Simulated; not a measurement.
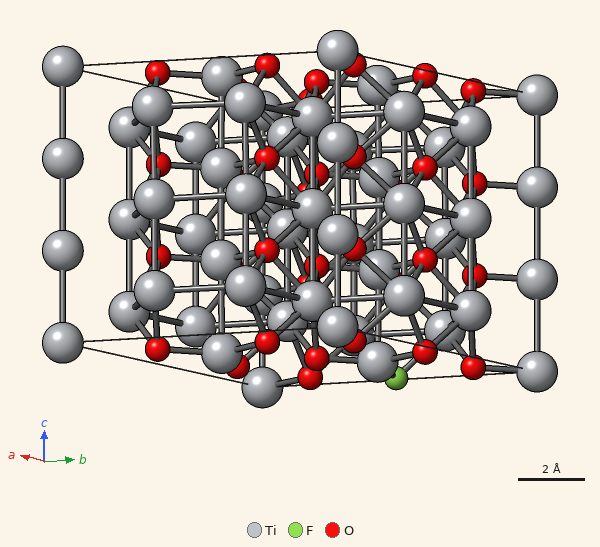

The input geometry (ball-and-stick view of the cell of the calculation, seen at an oblique angle). An atom can appear more than once, as a periodic image.

# Run report: Ti₂₇O₂₆F, geometry relaxation (part 1 of 4)

System: Ti₂₇O₂₆F (defect cell, 54 atoms in the cell).
Method: DFT PBE, scalar-relativistic, plane waves, PAW, spin-polarised.

The structure derives from a Materials Project entry.

The input:
```yaml
crystal:
  lattice:
    - [7.483632, 4.320677, 0.0]
    - [-7.483632, 4.320677, 0.0]
    - [0.0, 0.0, 8.61994]
  atoms:
    - { symbol: Ti, position: [-0.0061277507, 0.3291088101, 0.1700437042], spin: 0.5 }
    - { symbol: Ti, position: [0.0, 0.333333, 0.5] }
    - { symbol: Ti, position: [0.003084711, 0.3290803924, 0.8358252927], spin: 0.5 }
    - { symbol: Ti, position: [0.333333, 0.0, 0.166667] }
    - { symbol: Ti, position: [0.333333, 0.0, 0.5] }
    - { symbol: Ti, position: [0.333333, 0.0, 0.833333] }
    - { symbol: Ti, position: [0.666667, 0.666667, 0.166667] }
    - { symbol: Ti, position: [0.666667, 0.666667, 0.5] }
    - { symbol: Ti, position: [0.666667, 0.666667, 0.833333] }
    - { symbol: Ti, position: [0.004174299, 0.6675140976, 0.1663712202], spin: 0.5 }
    - { symbol: Ti, position: [0.0, 0.666667, 0.5] }
    - { symbol: Ti, position: [0.0063649651, 0.6675315484, 0.8292368632], spin: 0.5 }
    - { symbol: Ti, position: [0.333333, 0.333333, 0.166667] }
    - { symbol: Ti, position: [0.333333, 0.333333, 0.5] }
    - { symbol: Ti, position: [0.333333, 0.333333, 0.833333] }
    - { symbol: Ti, position: [0.666667, 0.0, 0.166667] }
    - { symbol: Ti, position: [0.666667, 0.0, 0.5] }
    - { symbol: Ti, position: [0.666667, 0.0, 0.833333] }
    - { symbol: Ti, position: [0.0, 0.0, 0.0] }
    - { symbol: Ti, position: [0.0, 0.0, 0.333333] }
    - { symbol: Ti, position: [0.0, 0.0, 0.666667] }
    - { symbol: Ti, position: [0.3348896452, 0.662443652, 0.0004183138], spin: 0.5 }
    - { symbol: Ti, position: [0.333333, 0.666667, 0.333333] }
    - { symbol: Ti, position: [0.333333, 0.666667, 0.666667] }
    - { symbol: Ti, position: [0.6592079819, 0.3314825039, -0.0011954063] }
    - { symbol: Ti, position: [0.666667, 0.333333, 0.333333] }
    - { symbol: Ti, position: [0.666667, 0.333333, 0.666667] }
    - { symbol: F, position: [0.0705990815, 0.5383417261, -0.0087328576], spin: 0.5 }
    - { symbol: O, position: [0.0631988939, 0.5330337346, 0.3313371948] }
    - { symbol: O, position: [0.0721904238, 0.5362871371, 0.6656736873] }
    - { symbol: O, position: [0.403706, 0.201853, 0.0] }
    - { symbol: O, position: [0.403706, 0.201853, 0.333333] }
    - { symbol: O, position: [0.403706, 0.201853, 0.666667] }
    - { symbol: O, position: [0.737039, 0.86852, 0.0] }
    - { symbol: O, position: [0.737039, 0.86852, 0.333333] }
    - { symbol: O, position: [0.737039, 0.86852, 0.666667] }
    - { symbol: O, position: [0.1369906232, 0.8674550512, 0.0010927917] }
    - { symbol: O, position: [0.13148, 0.86852, 0.333333] }
    - { symbol: O, position: [0.13148, 0.86852, 0.666667] }
    - { symbol: O, position: [0.464814, 0.535186, 0.0] }
    - { symbol: O, position: [0.464814, 0.535186, 0.333333] }
    - { symbol: O, position: [0.464814, 0.535186, 0.666667] }
    - { symbol: O, position: [0.8041893217, 0.202824071, -0.002391019] }
    - { symbol: O, position: [0.798147, 0.201853, 0.333333] }
    - { symbol: O, position: [0.798147, 0.201853, 0.666667] }
    - { symbol: O, position: [0.1316229269, 0.2696645136, 7.1842e-06] }
    - { symbol: O, position: [0.13148, 0.262961, 0.333333] }
    - { symbol: O, position: [0.13148, 0.262961, 0.666667] }
    - { symbol: O, position: [0.464814, 0.929627, 0.0] }
    - { symbol: O, position: [0.464814, 0.929627, 0.333333] }
    - { symbol: O, position: [0.464814, 0.929627, 0.666667] }
    - { symbol: O, position: [0.7993859654, 0.5986445662, 0.0016446981] }
    - { symbol: O, position: [0.798147, 0.596294, 0.333333] }
    - { symbol: O, position: [0.798147, 0.596294, 0.666667] }
magnetization:
  spin_polarized: true
basis:
  ecutwfc: 420
  fft_grid_basis: typed
kpoints:
  mp_grid: { grid: [3, 3, 2] }
hamiltonian:
  xc: pbe
  pseudopotentials: { kind: paw }
scf:
  occupations: { method: gaussian, width: 0.05 }
output:
  forces: true
  stress: false
  eigenvalues: false
  bader: false
  write_density: false
  volumetric_format: npy
  populations: true
relax:
  adjacent_minimum: "off"
  max_steps: 30
  f_tol: 0.05
```

Run on 8 threads of AMD EPYC (Zen 3), 32 GiB of memory available, shared host.

Launched with:
```bash
dft run input.yaml --threads 8 --pin off --max-ram 16384MiB --backend cpu --events-out ev --progress --plain --runs-dir out
```

Output:
```
settings of this run that can trade accuracy for cost: output.eigenvalues: false. Do not mix this run's numbers with those of runs without the same settings; the input reference describes each key
Engine: dft, x86_64-unknown-linux-gnu
Pseudopotentials: kind: paw
Pseudopotential: Ti, paw, valence charge 12, recommended cutoff 420 eV (normal), Ti.paw
Pseudopotential: F, paw, valence charge 7, recommended cutoff 420 eV (normal), F.paw
Pseudopotential: O, paw, valence charge 6, recommended cutoff 420 eV (normal), O.paw
Functional definition: PBE
  parameter kappa = 0.804
  parameter beta = 0.06672455060314922
  exchange = pbe_x(kappa = kappa, mu = beta*pi^2/3)
  correlation = pbe_c(beta = beta)
Crystal: 54 atoms, lattice volume = 557.440 Å³
Basis set: ecut = 420 eV, 10907 PW (Γ), exchange–correlation on 120×120×120 points (8 copies of the dense FFT grid, shifted against one another)
Bands: 299, of which v1, the nominal top of the filled ones, is band 244 counted from 1 (243 counted from 0)
Symmetry: 1 space group operations
Space group: P1 (ITA 1), of the structure as read, at distance tolerance 8.2e-5 Å
Magnetic group: BNS 1.1 (UNI 1), of the structure as read, at distance tolerance 8.2e-5 Å
k-points: 10 of 18 (time reversal used)
Non-local potential: Ti, projectors of the file, l = 0: 3, l = 1: 2, l = 2: 3, l = 3: 1
Non-local potential: F, projectors of the file, l = 0: 2, l = 1: 2, l = 2: 1
Non-local potential: O, projectors of the file, l = 0: 2, l = 1: 2, l = 2: 1
PAW form: soft (Blöchl's): semilocal exchange-correlation on the pseudo side does not see the compensation charge
PAW one-centre angular grid: Ti, 590 points (default); XC on 64 Gauss nodes
PAW one-centre angular grid: F, 110 points (default); XC on 64 Gauss nodes
PAW one-centre angular grid: O, 110 points (default); XC on 64 Gauss nodes
Initial density: superposition of atomic densities (chi_scale 0.1, normalization cell, long waves kept (reshape's long-wave potential 0.26 eV rms))
Starting moments: Σ|m| = 3 μB on 6 of 54 sites
Initial wavefunctions: pseudopotential atomic-orbital guess
Functional: x = pbe(κ = 0.804, μ = 0.2195149727645171), c = pbe(β = 0.06672455060314922)
SCF iter   1: F=—  HF=-83139.423870 eV  |F-HF|=—  |Δ(HF+E_count)|=         —  Δρ=8.17e-2 (↑8.17e-2 ↓7.35e-2)  dr2=2.34e2  dr2_m=5.66e-1  M=0.169 μB ∫|m|=1.372 μB  β_m=0.30  ethr=3.10e-3  ⟨swp⟩=5.2  Hψ=22487  notcnv=0
Mixer restart at iter 1: flushing history
preconditioner: auto → Kerker (q_TF=auto, 2.668 Å⁻¹)  [metal: Δε(μ)=0.022 eV  Ē_g=8.976 eV  σ=0.050 eV  W_gap=0.25  n_scr=198 (ndim 8)  ℏωp=25.9 eV  f_vac=0.000  D(μ)=8.84/eV (n_scr^D=58)]
spin=Collinear: Kerker preconditioning applied to the charge; magnetization (m = ρ↑ − ρ↓) channel mixes plain (no charge-response kernel on spin).
SCF iter   2: F=—  HF=-83123.815005 eV  |F-HF|=—  |Δ(HF+E_count)|=    1.56e1  Δρ=3.05e-2 (↑3.05e-2 ↓2.61e-2)  dr2=3.82e1  dr2_m=2.82e-1  M=0.439 μB ∫|m|=1.220 μB  β_m=0.32  ethr=3.10e-3  ⟨swp⟩=4.0  Hψ=14132  notcnv=0  defer=855
SCF iter   3: F=—  HF=-83120.750683 eV  |F-HF|=—  |Δ(HF+E_count)|=    3.06e0  Δρ=1.70e-2 (↑1.70e-2 ↓1.62e-2)  dr2=1.67e1  dr2_m=1.42e-1  M=0.330 μB ∫|m|=1.115 μB  β_m=0.39  ethr=3.10e-3  ⟨swp⟩=4.5  Hψ=10760  notcnv=0  defer=818
SCF iter   4: F=—  HF=-83120.664542 eV  |F-HF|=—  |Δ(HF+E_count)|=   8.61e-2  Δρ=1.14e-2 (↑1.01e-2 ↓1.14e-2)  dr2=5.28e0  dr2_m=3.94e-2  M=0.376 μB ∫|m|=0.830 μB  β_m=0.53  ethr=3.10e-3  ⟨swp⟩=3.1  Hψ=9126  notcnv=0  defer=854
SCF iter   5: F=—  HF=-83121.138031 eV  |F-HF|=—  |Δ(HF+E_count)|=   4.73e-1  Δρ=5.94e-3 (↑5.55e-3 ↓5.94e-3)  dr2=1.14e0  dr2_m=2.85e-3  M=0.212 μB ∫|m|=0.437 μB  β_m=0.56  ethr=1.08e-3  ⟨swp⟩=4.5  Hψ=14018  notcnv=0  defer=868
SCF iter   6: F=—  HF=-83121.074779 eV  |F-HF|=—  |Δ(HF+E_count)|=   6.33e-2  Δρ=4.11e-3 (↑4.11e-3 ↓4.09e-3)  dr2=5.57e-1  dr2_m=1.50e-3  M=0.169 μB ∫|m|=0.340 μB  β_m=0.54  ethr=2.34e-4  ⟨swp⟩=4.8  Hψ=9769  notcnv=0  defer=861
SCF iter   7: F=—  HF=-83121.038621 eV  |F-HF|=—  |Δ(HF+E_count)|=         —  Δρ=1.76e-3 (↑1.75e-3 ↓1.76e-3)  dr2=1.07e-1  dr2_m=1.62e-3  M=0.069 μB ∫|m|=0.201 μB  β_m=0.54  ethr=1.14e-4  ⟨swp⟩=2.5  Hψ=6883  notcnv=0  defer=858
Mixer restart at iter 7: flushing history
SCF iter   8: F=—  HF=-83121.036806 eV  |F-HF|=—  |Δ(HF+E_count)|=   1.81e-3  Δρ=1.29e-3 (↑1.29e-3 ↓1.24e-3)  dr2=6.93e-2  dr2_m=8.22e-4  M=0.051 μB ∫|m|=0.150 μB  β_m=0.55  ethr=2.19e-5  ⟨swp⟩=2.0  Hψ=8278  notcnv=0  defer=856
SCF iter   9: F=—  HF=-83121.034276 eV  |F-HF|=—  |Δ(HF+E_count)|=   2.53e-3  Δρ=8.57e-4 (↑8.57e-4 ↓7.89e-4)  dr2=3.48e-2  dr2_m=4.41e-4  M=0.038 μB ∫|m|=0.115 μB  β_m=0.63  ethr=1.42e-5  ⟨swp⟩=1.9  Hψ=6778  notcnv=0  defer=856
SCF iter  10: F=—  HF=-83121.032645 eV  |F-HF|=—  |Δ(HF+E_count)|=   1.63e-3  Δρ=6.65e-4 (↑6.29e-4 ↓6.65e-4)  dr2=2.18e-2  dr2_m=9.94e-5  M=0.018 μB ∫|m|=0.056 μB  β_m=0.53  ethr=7.15e-6  ⟨swp⟩=2.5  Hψ=9112  notcnv=0  defer=856
SCF iter  11: F=—  HF=-83121.029914 eV  |F-HF|=—  |Δ(HF+E_count)|=   2.73e-3  Δρ=2.59e-4 (↑2.44e-4 ↓2.59e-4)  dr2=2.66e-3  dr2_m=1.37e-5  M=0.005 μB ∫|m|=0.021 μB  β_m=0.56  ethr=4.47e-6  ⟨swp⟩=2.0  Hψ=8169  notcnv=0  defer=856
SCF iter  12: F=—  HF=-83121.030258 eV  |F-HF|=—  |Δ(HF+E_count)|=   3.44e-4  Δρ=1.74e-4 (↑1.59e-4 ↓1.74e-4)  dr2=9.35e-4  dr2_m=4.59e-6  M=0.002 μB ∫|m|=0.012 μB  β_m=0.59  ethr=5.47e-7  ⟨swp⟩=2.5  Hψ=10339  notcnv=0  defer=856
SCF iter  13: F=—  HF=-83121.030567 eV  |F-HF|=—  |Δ(HF+E_count)|=   3.09e-4  Δρ=8.60e-5 (↑8.38e-5 ↓8.60e-5)  dr2=2.88e-4  dr2_m=1.49e-6  M=0.001 μB ∫|m|=0.008 μB  β_m=0.62  ethr=1.92e-7  ⟨swp⟩=2.0  Hψ=10336  notcnv=0  defer=856
SCF iter  14: F=—  HF=-83121.030593 eV  |F-HF|=—  |Δ(HF+E_count)|=   2.59e-5  Δρ=5.65e-5 (↑5.11e-5 ↓5.65e-5)  dr2=8.58e-5  dr2_m=6.02e-7  M=0.001 μB ∫|m|=0.006 μB  β_m=0.58  ethr=5.92e-8  ⟨swp⟩=2.2  Hψ=9155  notcnv=0  defer=856
SCF iter  15: F=-83121.030570 eV  HF=-83121.030589 eV  |F-HF|=1.88e-5  |Δ(HF+E_count)|=   4.54e-6  Δρ=2.52e-5 (↑2.52e-5 ↓2.29e-5)  dr2=2.29e-5  dr2_m=2.51e-7  M=0.000 μB ∫|m|=0.005 μB  ethr=1.28e-8  ⟨swp⟩=2.4  Hψ=15720  notcnv=0
WARN: the starting moments were not kept: the SCF closed with an absolute magnetisation of 4.9e-3 μB, where they sum to 3 μB in size (6 sites). That is at most 0.1 of that sum. Measured as dr2_m measures the in/out step, that magnetisation stands 6.7e-7 eV from none, at or under the dr2_threshold of 6.3e-5 eV: it is no larger than a step whose dr2_m would equal this threshold. The system may hold no moment; this SCF shows only that its start led to no more than that. To try another start: raise the starting moments (crystal.atoms[].spin, magnetization.per_species, magnetization.initial_magnetization, or on a non-collinear deck that types none of these the spinor_matrix: blocks that start its atoms; where the total moment is fixed, keep their sum and leave initial_magnetization as it is; typed ones take the place of any that the run laid by itself, positive ones on a crystal's lanthanoids without a Hubbard term where scf.initial_density.shell_occupations: [] is typed) or, if the notice of its spin-set hold's release reads "site moments contracting" or "site moments show no strong build", lengthen the hold (scf.mixing.spin_hold: { on: { confirm: 4 } }). Each may lead to a state that holds a moment. A second SCF, from the converged charge density, with the starting moments and any scf.initial_density.shell_occupations laid on it anew, would have followed, and was not run: the deck does not ask for one (magnetization.retry_lost_moments is false, the default). To let it run, set magnetization.retry_lost_moments: true and run the deck again, where that key's refused combinations let it; where memory then withholds it, that run's warning says so.
SCF 1 converged in 15 iterations: F = -83121.030570 eV  dr2 = 2.29e-5
  greatest PAW one-centre occupation: 0.999 electrons in one spin orbital (limit 2), on the Ti atom at site 3 (counted from 0), in its partial waves of l = 0
relax step   1: F+E_penalty+E_count = -83121.03056984 eV  Δ(F+E_penalty+E_count) = +0.000e0 eV  max|allowed force component| = 1.845e0 eV/Å  Δτ_max = 0.0000 Å  (15 SCF iters, dr2 threshold 6.25e-5 eV, accepted)
Initial density: handed on by an earlier stage of this run
Starting moments: Σ|m| = 3 μB on 6 of 54 sites; this step starts from the density that it was given
Initial wavefunctions: those handed on with the density
iter 1 solved again at ethr=8.58e-5 eV; its pass at ethr=3.10e-3 eV (dr2=4.18e-1 eV) is discarded
SCF iter   1: F=—  HF=-83121.474614 eV  |F-HF|=—  |Δ(HF+E_count)|=         —  Δρ=3.77e-3 (↑3.16e-3 ↓3.77e-3)  dr2=4.20e-1  dr2_m=1.01e-2  M=-0.003 μB ∫|m|=0.035 μB  β_m=0.30  ethr=8.58e-5  ⟨swp⟩=3.8  Hψ=16802  notcnv=0  defer=847
preconditioner: auto → Kerker (q_TF=auto, 2.668 Å⁻¹)  [metal: Δε(μ)=0.006 eV  Ē_g=9.856 eV  σ=0.050 eV  W_gap=0.06  n_scr=198 (ndim 8)  ℏωp=25.8 eV  f_vac=0.000  D(μ)=20.06/eV (n_scr^D=150)]
spin=Collinear: Kerker preconditioning applied to the charge; magnetization (m = ρ↑ − ρ↓) channel mixes plain (no charge-response kernel on spin).
SCF iter   2: F=—  HF=-83121.455498 eV  |F-HF|=—  |Δ(HF+E_count)|=   1.91e-2  Δρ=2.53e-3 (↑2.09e-3 ↓2.53e-3)  dr2=1.55e-1  dr2_m=5.32e-3  M=-0.003 μB ∫|m|=0.027 μB  β_m=0.46  ethr=8.58e-5  ⟨swp⟩=2.0  Hψ=6331  notcnv=0  defer=845
SCF iter   3: F=—  HF=-83121.443434 eV  |F-HF|=—  |Δ(HF+E_count)|=   1.21e-2  Δρ=1.30e-3 (↑1.18e-3 ↓1.30e-3)  dr2=8.67e-2  dr2_m=8.46e-4  M=-0.001 μB ∫|m|=0.014 μB  β_m=0.48  ethr=3.18e-5  ⟨swp⟩=2.0  Hψ=7752  notcnv=0  defer=845
SCF iter   4: F=—  HF=-83121.433433 eV  |F-HF|=—  |Δ(HF+E_count)|=   1.00e-2  Δρ=4.58e-4 (↑4.28e-4 ↓4.58e-4)  dr2=1.25e-2  dr2_m=3.10e-5  M=0.000 μB ∫|m|=0.004 μB  β_m=0.55  ethr=1.78e-5  ⟨swp⟩=2.0  Hψ=8139  notcnv=0  defer=845
SCF iter   5: F=—  HF=-83121.432669 eV  |F-HF|=—  |Δ(HF+E_count)|=   7.63e-4  Δρ=3.92e-4 (↑3.63e-4 ↓3.92e-4)  dr2=6.51e-3  dr2_m=5.34e-5  M=0.000 μB ∫|m|=0.004 μB  β_m=0.60  ethr=2.56e-6  ⟨swp⟩=2.3  Hψ=6562  notcnv=0  defer=845
SCF iter   6: F=—  HF=-83121.432092 eV  |F-HF|=—  |Δ(HF+E_count)|=   5.77e-4  Δρ=2.35e-4 (↑2.31e-4 ↓2.35e-4)  dr2=2.99e-3  dr2_m=9.24e-6  M=0.000 μB ∫|m|=0.002 μB  β_m=0.59  ethr=1.34e-6  ⟨swp⟩=2.2  Hψ=6556  notcnv=0  defer=845
SCF iter   7: F=—  HF=-83121.431641 eV  |F-HF|=—  |Δ(HF+E_count)|=   4.51e-4  Δρ=1.39e-4 (↑1.37e-4 ↓1.39e-4)  dr2=1.02e-3  dr2_m=2.21e-7  M=-0.000 μB ∫|m|=0.001 μB  β_m=0.57  ethr=6.15e-7  ⟨swp⟩=2.5  Hψ=6823  notcnv=0  defer=845
SCF iter   8: F=—  HF=-83121.431707 eV  |F-HF|=—  |Δ(HF+E_count)|=   6.57e-5  Δρ=8.35e-5 (↑7.97e-5 ↓8.35e-5)  dr2=2.39e-4  dr2_m=5.38e-7  M=-0.000 μB ∫|m|=0.001 μB  β_m=0.63  ethr=2.10e-7  ⟨swp⟩=2.0  Hψ=6975  notcnv=0  defer=845
SCF iter   9: F=—  HF=-83121.431994 eV  |F-HF|=—  |Δ(HF+E_count)|=   2.87e-4  Δρ=5.74e-5 (↑5.74e-5 ↓5.72e-5)  dr2=1.44e-4  dr2_m=4.76e-9  M=-0.000 μB ∫|m|=0.001 μB  β_m=0.74  ethr=4.91e-8  ⟨swp⟩=2.6  Hψ=10534  notcnv=0  defer=845
SCF iter  10: F=—  HF=-83121.432068 eV  |F-HF|=—  |Δ(HF+E_count)|=   7.40e-5  Δρ=5.29e-5 (↑5.29e-5 ↓5.25e-5)  dr2=1.27e-4  dr2_m=1.78e-8  M=-0.000 μB ∫|m|=0.001 μB  β_m=0.72  ethr=2.96e-8  ⟨swp⟩=2.6  Hψ=8160  notcnv=0  defer=845
SCF iter  11: F=—  HF=-83121.432071 eV  |F-HF|=—  |Δ(HF+E_count)|=   3.49e-6  Δρ=2.79e-5 (↑2.79e-5 ↓2.77e-5)  dr2=3.45e-5  dr2_m=1.08e-8  M=-0.000 μB ∫|m|=0.000 μB  β_m=0.72  ethr=2.60e-8  ⟨swp⟩=2.2  Hψ=6738  notcnv=0  defer=845
SCF iter  12: F=-83121.432052 eV  HF=-83121.432070 eV  |F-HF|=1.83e-5  |Δ(HF+E_count)|=   1.15e-6  Δρ=2.04e-5 (↑2.02e-5 ↓2.04e-5)  dr2=1.98e-5  dr2_m=4.19e-9  M=-0.000 μB ∫|m|=0.000 μB  ethr=7.08e-9  ⟨swp⟩=1.4  Hψ=14132  notcnv=0
the starting moments were not kept: the SCF closed with an absolute magnetisation of 1.6e-4 μB, where they sum to 3 μB in size (6 sites). That is at most 0.1 of that sum. Measured as dr2_m measures the in/out step, that magnetisation stands 8.4e-10 eV from none, at or under the dr2_threshold of 1.0e-4 eV: it is no larger than a step whose dr2_m would equal this threshold.
SCF 2 converged in 12 iterations: F = -83121.432052 eV  dr2 = 1.98e-5
  greatest PAW one-centre occupation: 0.999 electrons in one spin orbital (limit 2), on the Ti atom at site 7 (counted from 0), in its partial waves of l = 0
relax step   2: F+E_penalty+E_count = -83121.43205155 eV  Δ(F+E_penalty+E_count) = -4.015e-1 eV  max|allowed force component| = 8.641e-1 eV/Å  Δτ_max = 0.0693 Å  (12 SCF iters, dr2 threshold 1.00e-4 eV, accepted)
```

The run behind this (54 atoms in its input) took 14 min of wall time on 8 threads of AMD EPYC 7R43 (Zen 3). The machine was shared, so the time is rough. The program was a development build.
